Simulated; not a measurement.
# Spin-resolved density of states of EuZnGe

EuZnGe (space group P6₃/mmc, No. 194), a = 4.280 Å and c = 8.662 Å. An LDA+U calculation by the program (a plane-wave cutoff of 420 eV and 12 × 12 × 4 k-points); the density of states was taken on 12 × 12 × 6 k-points. An effective U acts on Eu f (6 eV). Moments: Eu 6.9 μB, all in one direction; whether another order lies lower isn't shown here.

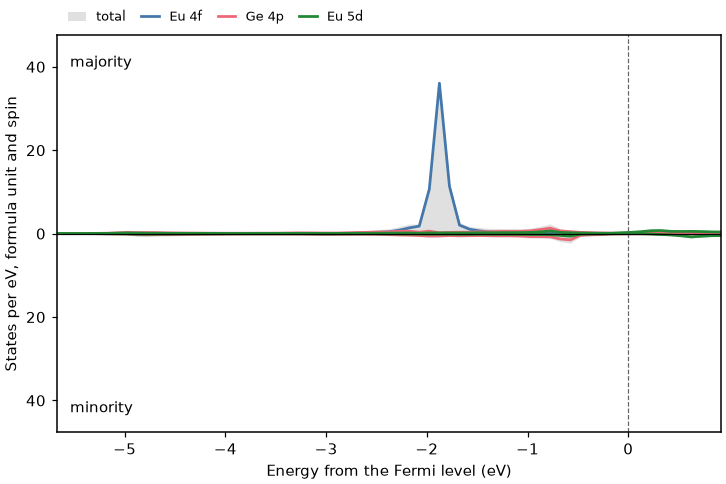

Filled majority states outnumber filled minority ones by 7.06 per formula unit: that is the net spin moment in μB. At the Fermi level the two spins have 0.45 (majority) and 0.099 (minority) states per eV and formula unit. Majority states prevail there.

Measured cost: 87 s on 4 threads of Arm Neoverse V2, shared host (SCF, states at listed k-points, bands and DOS, LDA+U, spin-polarised, EuZnGe, 6 atoms, k-mesh 12×12×4, cutoff 420 eV, dense mesh 12×12×6).
